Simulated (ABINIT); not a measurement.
# Quasiparticle gap of PbSe (Clausthalite) in ABINIT

Wanted: ground state, empty states, screening and self-energy for PbSe (Clausthalite).

Calculated with ABINIT 10.8.3; PBE and many-body steps on it, plane waves.

## (1) The starting structure

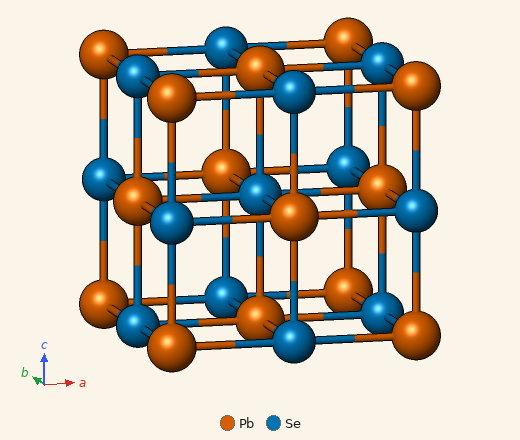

Start, viewed slightly off an axis; lead orange, selenium blue. This picture shows the conventional cell, with its axes. Some periodic images of atoms are drawn too.

As a file:

```cif
data_structure
_symmetry_space_group_name_H-M 'Fm-3m'
_symmetry_Int_Tables_number 225
_cell_length_a 6.1213
_cell_length_b 6.1213
_cell_length_c 6.1213
_cell_angle_alpha 90.000
_cell_angle_beta 90.000
_cell_angle_gamma 90.000
_cell_volume 229.37
loop_
_atom_site_label
_atom_site_type_symbol
_atom_site_symmetry_multiplicity
_atom_site_Wyckoff_symbol
_atom_site_fract_x
_atom_site_fract_y
_atom_site_fract_z
_atom_site_occupancy
Pb1 Pb 4 a 0.00000 0.00000 0.00000 1
Se1 Se 4 b 0.50000 0.00000 0.00000 1
```

The cell and positions come from the Crystallography Open Database and are kept as given unless a step says otherwise. Spin-orbit coupling is left out unless a step names it.

## (2) Ground state

This step: ABINIT 10.8.3; DFT, PBE, plane waves, norm-conserving pseudopotentials.

The ground-state density comes first.

Contents of run.abi:

```
acell 3*1.0 Angstrom
rprim 
  -0.000000000000 3.060650000000 3.060650000000
  3.060650000000 -0.000000000000 3.060650000000
  3.060650000000 3.060650000000 -0.000000000000
ntypat 2
znucl 82 34
natom 2
typat 1 2
xred 
  0.000000000000 0.000000000000 0.000000000000
  0.500000000000 0.500000000000 0.500000000000
pp_dirpath "pseudos"
pseudos "Pb.upf, Se.upf"
ecut 48
ngkpt 6 6 6
nshiftk 1
shiftk 0 0 0
kptopt 1
chksymbreak 0
nband 28
occopt 1
tolvrs 1e-10
nstep 60
prtwf 0
optforces 0
optstress 0
indata_prefix "in"
outdata_prefix "out"
tmpdata_prefix "tmp"
```

On the command line:

```bash
OMP_NUM_THREADS=1 mpirun -n 8 abinit run.abi > log
```

Numbers of over 12 decimals in the logs are rounded to 6 here.

The log of the run:

```text
.Version 10.8.3 of ABINIT. v10.8.2 released Aug 2026.

 Symmetries : space group Fm -3 m (#225); Bravais cF (face-center cubic)
================================================================================
 Values of the parameters that define the memory need of the present run
     intxc =       0    ionmov =       0      iscf =       7    lmnmax =       7
     lnmax =       7     mgfft =      54  mpssoang =       4    mqgrid =    3001
     natom =       2  nloc_mem =       1    nspden =       1   nspinor =       1
    nsppol =       1      nsym =      48    n1xccc =    2501    ntypat =       2
    occopt =       1   xclevel =       2
-    mband =          28        mffmem =           1         mkmem =           2
       mpw =        6168          nfft =      157464          nkpt =          16
================================================================================
  Rough estimation (10% accuracy) of disk space for files :
================================================================================

--------------------------------------------------------------------------------
------------- Echo of variables that govern the present computation ------------
--------------------------------------------------------------------------------
 -outvars: echo values of preprocessed input variables --------
            acell      1.8897261259E+00  1.8897261259E+00  1.8897261259E+00 Bohr

      chksymbreak           0
             ecut      4.80000000E+01 Hartree
-          fftalg         312

              ixc     -101130
              kpt      0.00000000E+00  0.00000000E+00  0.00000000E+00
                       1.66666667E-01  0.00000000E+00  0.00000000E+00
                       3.33333333E-01  0.00000000E+00  0.00000000E+00
                       5.00000000E-01  0.00000000E+00  0.00000000E+00
                       1.66666667E-01  1.66666667E-01  0.00000000E+00
                       3.33333333E-01  1.66666667E-01  0.00000000E+00
                       5.00000000E-01  1.66666667E-01  0.00000000E+00
                      -3.33333333E-01  1.66666667E-01  0.00000000E+00
                      -1.66666667E-01  1.66666667E-01  0.00000000E+00
   [... 5 further rows ...]
                      -3.33333333E-01  3.33333333E-01  1.66666667E-01
                      -3.33333333E-01  5.00000000E-01  1.66666667E-01
         kptrlatt        6    0    0      0    6    0      0    0    6
          kptrlen      4.90770878E+01
P           mkmem           2
            natom           2
            nband          28
            ngfft          54      54      54
             nkpt          16
            nstep          60
             nsym          48
           ntypat           2
              occ      2.000000  2.000000  2.000000  2.000000  2.000000  2.000000
                       2.000000  2.000000  2.000000  2.000000  2.000000  2.000000
                       2.000000  2.000000  2.000000  2.000000  2.000000  2.000000
                       2.000000  2.000000  2.000000  2.000000  2.000000  0.000000
                       0.000000  0.000000  0.000000  0.000000
        optforces           0
        optstress           0
            prtwf           0
            rprim     -0.0000000000E+00  3.0606500000E+00  3.0606500000E+00
[...]
spgroup         225

           tolvrs      1.00000000E-10

             xred      0.0000000000E+00  0.0000000000E+00  0.0000000000E+00
[...]
znucl       82.00000   34.00000

================================================================================

 chkinp: Checking input parameters for consistency.

================================================================================
== DATASET  1 ==================================================================
-   mpi_nproc: 8, omp_nthreads: 1 (-1 if OMP is not activated)

--- !DatasetInfo
iteration_state: {dtset: 1, }
dimensions: {natom: 2, nkpt: 16, mband: 28, nsppol: 1, nspinor: 1, nspden: 1, mpw: 6168, }
cutoff_energies: {ecut:  48.0, pawecutdg:  -1.0, }
electrons: {nelect:   4.60000000E+01, charge:   0.00000000E+00, occopt:   1.00000000E+00, tsmear:   1.00000000E-02, }

 Real(R)+Recip(G) space primitive vectors, cartesian coordinates (Bohr,Bohr^-1):
 R(1)=  0.0000000  5.7837903  5.7837903  G(1)= -0.0864485  0.0864485  0.0864485
 R(2)=  5.7837903  0.0000000  5.7837903  G(2)=  0.0864485 -0.0864485  0.0864485
 R(3)=  5.7837903  5.7837903  0.0000000  G(3)=  0.0864485  0.0864485 -0.0864485
 Unit cell volume ucvol=  3.8696136E+02 bohr^3
 Angles (23,13,12)=  6.00000000E+01  6.00000000E+01  6.00000000E+01 degrees

 getcut: wavevector=  0.0000  0.0000  0.0000  ngfft=  54  54  54
         ecut(hartree)=     48.000   => boxcut(ratio)=   2.11753

--- Pseudopotential description ------------------------------------------------
- Pb Generated using ONCVPSP code by D. R. Hamann
- 82.00000  22.00000  220131                  znucl, zion, pspdat
12 -101130 3 -1 1692                          pspcod,pspxc,lmax,lloc,mmax
     nproj     2     2     2     1
  pspatm : epsatm=   27.21822286
         --- l  ekb(1:nproj) -->
[...]
3    9.337611
 pspatm: atomic psp has been read  and splines computed

- Se Generated using ONCVPSP code by D. R. Hamann
- 34.00000  24.00000  171031                  znucl, zion, pspdat
12 -101130 2 -1 1214                          pspcod,pspxc,lmax,lloc,mmax
     nproj     2     2     2     0
  pspatm : epsatm=   25.39064422
         --- l  ekb(1:nproj) -->
[...]
2  -10.025082   -4.447563
 pspatm: atomic psp has been read  and splines computed

   2.42000789E+03                                ecore*ucvol(ha*bohr**3)
--------------------------------------------------------------------------------

_setup2: Arith. and geom. avg. npw (full set) are    6146.134    6146.124

================================================================================

--- !BeginCycle
iteration_state: {dtset: 1, }
solver: {iscf: 7, nstep: 60, nline: 4, wfoptalg: 0, }
tolerances: {tolvrs: 1.00E-10, }

     iter   Etot(hartree)      deltaE(h)  residm     vres2
 ETOT  1  -546.55587148277    -5.466E+02 1.503E+00 5.392E+01
 ETOT  2  -548.08399508039    -1.528E+00 1.705E-02 7.072E+01
 ETOT  3  -548.08924486702    -5.250E-03 1.298E-03 1.538E+01
 ETOT  4  -548.09071455146    -1.470E-03 1.910E-03 1.997E-01
 ETOT  5  -548.09073163564    -1.708E-05 5.765E-04 5.245E-02
 ETOT  6  -548.09073615384    -4.518E-06 7.468E-04 8.373E-04
 ETOT  7  -548.09073619814    -4.431E-08 1.399E-04 8.359E-04
 ETOT  8  -548.09073626263    -6.448E-08 1.719E-04 3.802E-06
 ETOT  9  -548.09073626279    -1.628E-10 2.854E-05 3.914E-07
 ETOT 10  -548.09073626283    -3.683E-11 3.544E-05 4.950E-10
 ETOT 11  -548.09073626283    -6.821E-12 7.017E-06 2.664E-12

 At SCF step   11       vres2   =  2.66E-12 < tolvrs=  1.00E-10 =>converged.

--- !ResultsGS
iteration_state: {dtset: 1, }
comment   : Summary of ground state results
lattice_vectors:
- [ -0.0000000,   5.7837903,   5.7837903, ]
- [  5.7837903,  -0.0000000,   5.7837903, ]
- [  5.7837903,   5.7837903,  -0.0000000, ]
lattice_lengths: [   8.17951,    8.17951,    8.17951, ]
lattice_angles: [ 60.000,  60.000,  60.000, ] # degrees, (23, 13, 12)
lattice_volume:   3.8696136E+02
convergence: {deltae: -6.821E-12, res2:  2.664E-12, residm:  7.017E-06, diffor:  0.000E+00, }
etotal    :  -5.48090736E+02
entropy   :   0.00000000E+00
fermie    :   2.64444545E-01
cartesian_stress_tensor: null
pressure_GPa: null
xred      :
- [  0.0000E+00,   0.0000E+00,   0.0000E+00, Pb]
- [  5.0000E-01,   5.0000E-01,   5.0000E-01, Se]
cartesian_forces: null
force_length_stats: {min: null, max: null, mean: null, }

 Integrated electronic density in atomic spheres:
 ------------------------------------------------
 Atom  Sphere_radius  Integrated_density
    1        2.00000         18.00104528
    2        2.00000         21.20587967
================================================================================

 ----iterations are completed or convergence reached----

 Mean square residual over all n,k,spin=   34.500E-09; max=  70.171E-07
 reduced coordinates (array xred) for    2 atoms
       0.000000000000      0.000000000000      0.000000000000
       0.500000000000      0.500000000000      0.500000000000
 rms dE/dt=  0.0000E+00; max dE/dt=  0.0000E+00; dE/dt below (all hartree)
    1       0.000000000000      0.000000000000      0.000000000000
    2       0.000000000000      0.000000000000      0.000000000000

 cartesian coordinates (angstrom) at end:
    1      0.000000     0.000000     0.000000
    2      3.060650     3.060650     3.060650
 length scales=  1.889726125908  1.889726125908  1.889726125908 bohr
              =  1.000000000000  1.000000000000  1.000000000000 angstroms
 prteigrs : about to open file out_EIG
 Fermi (or HOMO) energy (hartree) =   0.26444   Average Vxc (hartree)=  -0.36978
 Eigenvalues (hartree) for nkpt=  16  k points:
 kpt#   1, nband= 28, wtk=  0.00463, kpt=  0.0000  0.0000  0.0000 (reduced coord)
  -7.36544   -5.14101   -5.14101   -5.14101   -4.87105   -2.72812   -2.72812   -2.72812
  -1.47209   -1.47209   -1.47203   -1.47203   -1.47203   -0.35442   -0.35442   -0.35442
  -0.35427   -0.35427   -0.23520    0.03262    0.19547    0.19547    0.19547    0.43771
   0.43771    0.43771    0.50446    0.50446
 prteigrs : prtvol=0 or 1, do not print more k-points.

--- !EnergyTerms
iteration_state     : {dtset: 1, }
comment             : Components of total free energy in Hartree
kinetic             :  2.05112349404853E+02
hartree             :  1.99528776955087E+02
xc                  : -6.28459960879724E+01
Ewald energy        : -2.59808509956887E+02
psp_core            :  6.25387472231196E+00
local_psp           : -5.63562873130952E+02
non_local_psp       : -7.27683581692739E+01
total_energy        : -5.48090736262835E+02
total_energy_eV     : -1.49143087222921E+04
band_energy         : -8.93411299021777E+01

== END DATASET(S) ==============================================================
================================================================================

 -outvars: echo values of variables after computation  --------
           etotal     -5.4809073626E+02
            nband          28
             nkpt          16
          spgroup         225
 [... the other variables as echoed above ...]

 Calculation completed.
```

It took 31 s on 8 MPI ranks of Arm Neoverse N1, shared host; peak memory 0.78 GiB; 4.1 min of CPU time.

This step gave:

- total energy: -14914.3087 eV
- gap: 0.2961 eV
- k of the valence top: 0.5, 0, 0
- k of the conduction bottom: 0.5, 0, 0
- least direct gap: 0.2961 eV

The gap is direct, at (0.500, 0.000, 0.000).

[end of part 1 of 3]

[Paths, hosts, dates, memory and timing lines, banners, echoed tables and standing remarks are left out of the program output.]

[Logs are printed without paths, hosts, clocks, repeated set-up lines and the standing remarks that a program may print on its own settings, such as how far it seeks lower states.]

[Runs of the session that timed out or met a known fault of the program may be left out.]

[Hosts, paths, dates, database ids (printed as entryN), source tags and the programs' standing remarks are cut or masked in the printed files.]

[G0W0 gaps are taken among the corrected bands and points alone; a level outside them can change the order at an edge.]

[Where the unnamed code stands beside ABINIT at settings called matched, ABINIT's density can come from a denser mesh and the files from another edition; pairs whose starting gaps differed by over 0.03 eV were left out, so agreement reads better than it is.]
